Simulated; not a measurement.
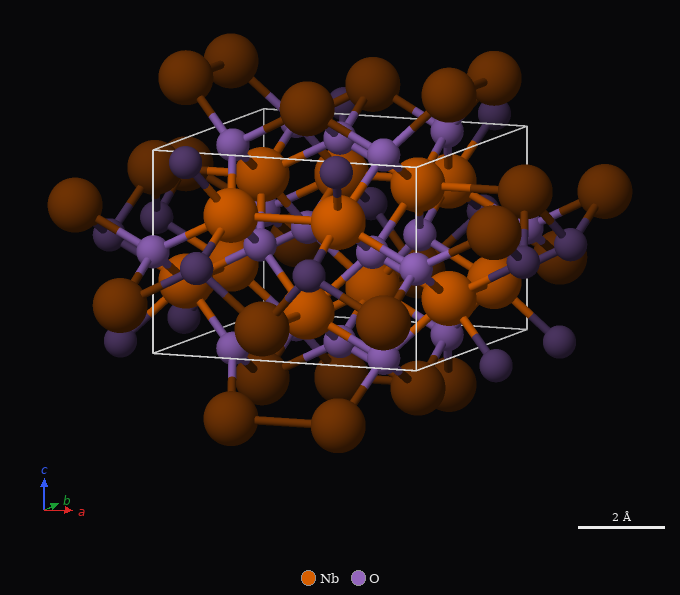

Fig. 1: The structure (ball-and-stick view of the cell of the calculation, seen slightly off an axis; neighbours outside the cell are drawn fainter). Near neighbours in the crystal (not all of them lie inside the picture): Nb has 1 Nb at 2.74 Å and 5 O at 2.10 to 2.22 Å; O has 4 Nb at 2.10 to 2.22 Å.

**Run report: Nb4O5, field-gradient calculation (part 1 of 2)**

Nb4O5 (18 atoms in the cell), computed with DFT, LDA, plane-wave PAW, default files, scalar-relativistic, frozen cores, no spin polarisation.

The structure derives from a Materials Project entry. It belongs to a series of runs on one base structure; here: functional LDA. Figures and captions count atoms from 1; the log counts them from 0 in places.

The program's output
```
Warning: [file] the record states the generating functional pbe (its physics header spells it `PBE`), which answers neither for hamiltonian.xc's functional nor for the lda family's, and the run keeps its frozen core as the file was made (hamiltonian.pseudopotentials.frozen_core says where one is remade) — results may be inconsistent (PPs are generated against a specific XC)
Warning: [file] the record states the generating functional pbe (its physics header spells it `PBE`), which answers neither for hamiltonian.xc's functional nor for the lda family's, and the run keeps its frozen core as the file was made (hamiltonian.pseudopotentials.frozen_core says where one is remade) — results may be inconsistent (PPs are generated against a specific XC)
Nb: output.efg is read without spin–orbit coupling, which moves field gradients at and beside such atoms by some per cent and up to a factor of two; PAW files take it under magnetization.noncollinear and magnetization.spin_orbit
Engine: dft, x86_64-unknown-linux-gnu
Pseudopotentials: kind: paw
Pseudopotential: Nb, paw, valence charge 13, recommended cutoff 420 eV (normal), Nb.paw
Pseudopotential: O, paw, valence charge 6, recommended cutoff 420 eV (normal), O.paw
Functional definition: SPW92
  exchange = slater_x
  correlation = pw_c
Crystal: 18 atoms, lattice volume = 218.364 Å³
Basis set: ecut = 420 eV, 4233 PW (Γ)
Bands: 100, of which v1, the nominal top of the filled ones, is band 82 counted from 1 (81 counted from 0)
Symmetry: 16 space group operations
Space group: P42/nmc (ITA 137), of the structure as read, at distance tolerance 6.0e-5 Å
k-points: 24 of 175
Non-local potential: Nb, projectors of the file, l = 0: 3, l = 1: 2, l = 2: 2, l = 3: 1
Non-local potential: O, projectors of the file, l = 0: 2, l = 1: 2, l = 2: 1
PAW form: soft (Blöchl's): semilocal exchange-correlation on the pseudo side does not see the compensation charge
PAW frozen core: Nb, as the file was generated: the input asks for it (`frozen_core: stored`)
PAW frozen core: O, as the file was generated: the input asks for it (`frozen_core: stored`)
PAW one-centre angular grid: Nb, 590 points (default); XC on 64 Gauss nodes
PAW one-centre angular grid: O, 110 points (default); XC on 64 Gauss nodes
Initial density: superposition of atomic densities (neutral atoms: chi_scale 0, normalization atom), corrected by the library's trained network
Initial wavefunctions: pseudopotential atomic-orbital guess
Functional: x = slater, c = lda
SCF iter   1: F=—  HF=-41109.288072 eV  |F-HF|=—  |Δ(HF+E_count)|=         —  Δρ=2.09e-2  dr2=8.51e-1  ethr=1.77e-3  ⟨swp⟩=5.7  Hψ=9042  notcnv=0  defer=24
preconditioner: auto → Kerker (q_TF=auto, 2.601 Å⁻¹)  [metal: Δε(μ)=0.022 eV  Ē_g=9.493 eV  σ=0.050 eV  W_gap=0.11  n_scr=64 (ndim 8)  ℏωp=25.1 eV  f_vac=0.008  D(μ)=5.20/eV (n_scr^D=30)]
SCF iter   2: F=—  HF=-41109.113204 eV  |F-HF|=—  |Δ(HF+E_count)|=   1.75e-1  Δρ=8.20e-3  dr2=1.45e-1  ethr=5.19e-4  ⟨swp⟩=2.2  Hψ=3600  notcnv=0  defer=168
SCF iter   3: F=—  HF=-41109.073979 eV  |F-HF|=—  |Δ(HF+E_count)|=   3.92e-2  Δρ=2.48e-3  dr2=1.76e-2  ethr=8.83e-5  ⟨swp⟩=2.0  Hψ=2848  notcnv=0  defer=180
SCF iter   4: F=—  HF=-41109.068593 eV  |F-HF|=—  |Δ(HF+E_count)|=   5.39e-3  Δρ=5.54e-4  dr2=8.50e-4  ethr=1.07e-5  ⟨swp⟩=2.0  Hψ=2941  notcnv=0  defer=180
SCF iter   5: F=—  HF=-41109.068416 eV  |F-HF|=—  |Δ(HF+E_count)|=   1.78e-4  Δρ=1.75e-4  dr2=9.62e-5  ethr=5.19e-7  ⟨swp⟩=2.0  Hψ=3232  notcnv=0  defer=180
SCF iter   6: F=—  HF=-41109.068360 eV  |F-HF|=—  |Δ(HF+E_count)|=   5.51e-5  Δρ=8.37e-5  dr2=1.25e-5  ethr=5.87e-8  ⟨swp⟩=2.0  Hψ=3385  notcnv=0  defer=180
SCF iter   7: F=—  HF=-41109.068358 eV  |F-HF|=—  |Δ(HF+E_count)|=   2.63e-6  Δρ=1.86e-5  dr2=1.55e-6  ethr=7.61e-9  ⟨swp⟩=2.0  Hψ=3327  notcnv=0  defer=180
SCF iter   8: F=—  HF=-41109.068358 eV  |F-HF|=—  |Δ(HF+E_count)|=   1.67e-7  Δρ=5.42e-6  dr2=1.68e-7  ethr=9.42e-10  ⟨swp⟩=2.0  Hψ=2826  notcnv=0  defer=180
SCF iter   9: F=-41109.068358 eV  HF=-41109.068358 eV  |F-HF|=7.96e-9  |Δ(HF+E_count)|=   2.30e-8  Δρ=1.73e-6  dr2=1.57e-8  ethr=6.10e-11  ⟨swp⟩=14.9  Hψ=15397  notcnv=0
SCF 1 converged in 9 iterations: F = -41109.068358 eV  dr2 = 1.57e-8
  greatest PAW one-centre occupation: 0.998 electrons in one spin orbital (limit 2), on the Nb atom at site 7 (counted from 0), in its partial waves of l = 0
SCF converged after 9 iterations
Free energy (F): -41109.068358 eV
Harris-Foulkes:  -41109.068358 eV  (|F-HF|=7.96e-9)
Internal energy: -41109.023652 eV  (E = F + TS)
E sigma→0 (E₀):  -41109.046005 eV
Entropy (-TS):   -0.044706 eV (-2.484 meV/atom)
Fermi energy:    14.821421 eV
--- Per-component energies (eV) ---
  E_band       = -731.609772
  E_kinetic    = 4884.848181
  E_local      = -9088.644103  (includes V_loc(G=0)·N_el)
  E_nonlocal   = 1423.105472
  E_hartree    = 2960.369454
  E_xc         = -2115.543991
  E_vxc        = -2627.055558  (∫ρ·V_xc dr)
  E_paw        = -25184.557718  (= ΣΔE_a)
  E_vpaw       = -1244.622750  (= ΣTr[D̂ρ^β])
  E_aug_tail   = 0.024856  (compensation charges beyond the density's cutoff)
  E_ewald      = -13988.625801
  E_smearing   = -0.044706  (= −TS)
  E_closure    = -0.000000  (closes the sum)
  Σ components = -41109.068358   (vs F -41109.068358, Δ=0.00e0)
--- Forces (eV/Å), atoms counted from 1 ---
  atom   1  Nb     0.00000000    -0.40010638    -0.08570311
  atom   2  Nb     0.40010638     0.00000000    -0.08570311
  atom   3  Nb     0.00000000    -0.40010638     0.08570311
  atom   4  Nb    -0.40010638     0.00000000    -0.08570311
  atom   5  Nb     0.00000000     0.40010638     0.08570311
  atom   6  Nb     0.40010638     0.00000000     0.08570311
  atom   7  Nb     0.00000000     0.40010638    -0.08570311
  atom   8  Nb    -0.40010638     0.00000000     0.08570311
  atom   9  O     -0.18641613    -0.18641613     0.00000000
  atom  10  O      0.18641613    -0.18641613     0.00000000
  atom  11  O      0.00000000     0.00000000     0.00000000
  atom  12  O     -0.18641613     0.18641613     0.00000000
  atom  13  O     -0.18641613    -0.18641613     0.00000000
  atom  14  O      0.18641613     0.18641613    -0.00000000
  atom  15  O     -0.18641613     0.18641613    -0.00000000
  atom  16  O      0.18641613    -0.18641613    -0.00000000
  atom  17  O      0.18641613     0.18641613    -0.00000000
  atom  18  O      0.00000000     0.00000000     0.00000000
  max |Σ_I F_I| component: 2.78e-17 eV/Å
--- Stress (GPa, compression-positive) ---
      -15.107899       0.000000       0.000000
        0.000000     -15.107899       0.000000
        0.000000       0.000000     -14.465448
  P = ⅓ Tr σ = -14.8937 GPa (-148.937 kbar)
--- PAW observables at the nuclei: V_zz in 10²¹ V/m², potentials from the cell's mean, atoms counted from 1 ---
  atom   1  Nb V_zz =    +4.351644   η = 0.4412   by run symmetry: allowed   C_q = -33.6711 MHz
            electrostatic potential = -6140.047387 V   contact ρ = none
  atom   2  Nb V_zz =    +4.351644   η = 0.4412   by run symmetry: allowed   C_q = -33.6711 MHz
            electrostatic potential = -6140.047387 V   contact ρ = none
  atom   3  Nb V_zz =    +4.351644   η = 0.4412   by run symmetry: allowed   C_q = -33.6711 MHz
            electrostatic potential = -6140.047387 V   contact ρ = none
  atom   4  Nb V_zz =    +4.351644   η = 0.4412   by run symmetry: allowed   C_q = -33.6711 MHz
            electrostatic potential = -6140.047387 V   contact ρ = none
  atom   5  Nb V_zz =    +4.351644   η = 0.4412   by run symmetry: allowed   C_q = -33.6711 MHz
            electrostatic potential = -6140.047387 V   contact ρ = none
  atom   6  Nb V_zz =    +4.351644   η = 0.4412   by run symmetry: allowed   C_q = -33.6711 MHz
            electrostatic potential = -6140.047387 V   contact ρ = none
  atom   7  Nb V_zz =    +4.351644   η = 0.4412   by run symmetry: allowed   C_q = -33.6711 MHz
            electrostatic potential = -6140.047387 V   contact ρ = none
  atom   8  Nb V_zz =    +4.351644   η = 0.4412   by run symmetry: allowed   C_q = -33.6711 MHz
            electrostatic potential = -6140.047387 V   contact ρ = none
  atom   9  O  V_zz =    +2.133741   η = 0.4668   by run symmetry: allowed   C_q = -1.3198 MHz
            electrostatic potential = -628.554348 V   contact ρ = none
  atom  10  O  V_zz =    +2.133741   η = 0.4668   by run symmetry: allowed   C_q = -1.3198 MHz
            electrostatic potential = -628.554348 V   contact ρ = none
  atom  11  O  V_zz =    +0.060273   η = 0.0000   by run symmetry: allowed   C_q = -0.0373 MHz
            electrostatic potential = -629.044131 V   contact ρ = none
  atom  12  O  V_zz =    +2.133741   η = 0.4668   by run symmetry: allowed   C_q = -1.3198 MHz
            electrostatic potential = -628.554348 V   contact ρ = none
  atom  13  O  V_zz =    +2.133741   η = 0.4668   by run symmetry: allowed   C_q = -1.3198 MHz
            electrostatic potential = -628.554348 V   contact ρ = none
  atom  14  O  V_zz =    +2.133741   η = 0.4668   by run symmetry: allowed   C_q = -1.3198 MHz
            electrostatic potential = -628.554348 V   contact ρ = none
  atom  15  O  V_zz =    +2.133741   η = 0.4668   by run symmetry: allowed   C_q = -1.3198 MHz
            electrostatic potential = -628.554348 V   contact ρ = none
  atom  16  O  V_zz =    +2.133741   η = 0.4668   by run symmetry: allowed   C_q = -1.3198 MHz
            electrostatic potential = -628.554348 V   contact ρ = none
  atom  17  O  V_zz =    +2.133741   η = 0.4668   by run symmetry: allowed   C_q = -1.3198 MHz
            electrostatic potential = -628.554348 V   contact ρ = none
  atom  18  O  V_zz =    +0.060273   η = 0.0000   by run symmetry: allowed   C_q = -0.0373 MHz
            electrostatic potential = -629.044131 V   contact ρ = none
--- Band table (eV; the first three rows and the last of 24) ---
  k-point 0: bands = ["-40.8055", "-40.7733", "-40.7013", "-40.7007", "-40.6717", "-40.6717", "-40.6558", "-40.6558", "-17.4379", "-17.4173", "-17.2614", "-17.2614", "-17.2202", "-17.1489", "-17.0300", "-17.0103", "-17.0103", "-16.9805", "-16.9388", "-16.9121", "-16.9121", "-16.9089", "-16.9089", "-16.9048", "-16.8322", "-16.7709", "-16.7567", "-16.6839", "-16.3356", "-16.3356", "-16.3301", "-16.3301", "-5.5178", "-4.6797", "-4.6797", "-4.4981", "-4.1468", "-4.1468", "-3.9301", "-3.8446", "-3.7131", "-3.6972", "6.2994", "7.0000", "7.0973", "7.1951", "7.1951", "7.1986", "7.1986", "8.2770", "8.2770", "8.4777", "8.4940", "8.9477", "8.9477", "9.2200", "9.2200", "9.2945", "9.3784", "9.4377", "9.6925", "9.7635", "9.7891", "10.0239", "10.3705", "10.5307", "10.5307", "10.5608", "10.5608", "10.8682", "10.8682", "11.3413", "12.3075", "12.4568", "12.6627", "13.4604", "13.6689", "13.6689", "13.9206", "14.6095", "14.6095", "14.8897", "15.1572", "15.7852", "15.9955", "16.0579", "16.7298", "16.8099", "16.8099", "17.1472", "17.1472", "17.2428", "17.2428", "17.3263", "17.3349", "17.3879", "17.6493", "17.6493", "17.8755", "17.9494"]
  k-point 1: bands = ["-40.8005", "-40.7695", "-40.7081", "-40.7028", "-40.6716", "-40.6716", "-40.6558", "-40.6558", "-17.4138", "-17.3873", "-17.3151", "-17.3151", "-17.2313", "-17.1472", "-17.0482", "-17.0032", "-17.0032", "-16.9562", "-16.9356", "-16.9298", "-16.9226", "-16.9226", "-16.8467", "-16.8467", "-16.8369", "-16.7765", "-16.7537", "-16.7144", "-16.3359", "-16.3359", "-16.3314", "-16.3314", "-5.4382", "-4.7545", "-4.7545", "-4.4672", "-4.0772", "-4.0772", "-3.9557", "-3.9275", "-3.7202", "-3.6994", "6.4686", "6.9883", "6.9883", "7.1023", "7.1789", "7.5976", "7.5976", "8.2062", "8.2062", "8.3399", "8.3771", "8.8128", "8.8128", "9.1821", "9.3564", "9.3647", "9.3716", "9.3716", "9.7572", "9.7622", "9.8390", "10.0103", "10.4148", "10.4148", "10.5816", "10.5816", "10.5845", "10.8660", "10.8660", "11.0218", "12.2308", "12.6310", "12.6369", "13.4167", "13.7220", "13.7220", "14.0487", "14.5422", "14.5422", "14.8847", "15.0356", "15.8718", "16.0071", "16.1423", "16.5596", "16.5596", "16.7323", "16.9487", "16.9487", "17.1832", "17.2632", "17.2632", "17.3337", "17.3978", "17.9377", "17.9499", "17.9809", "17.9809"]
```

The run behind this (18 atoms in its input) took 45 s (wall time) on one thread of Intel Xeon Platinum 8259CL (Skylake/Cascade Lake), with a peak memory of 0.72 GiB. The command was `dft run input.yaml --threads 1 --pin off --max-ram 3072MiB --backend cpu --events-out ev --progress --plain --runs-dir out`. The host was shared, and the program was a development build.
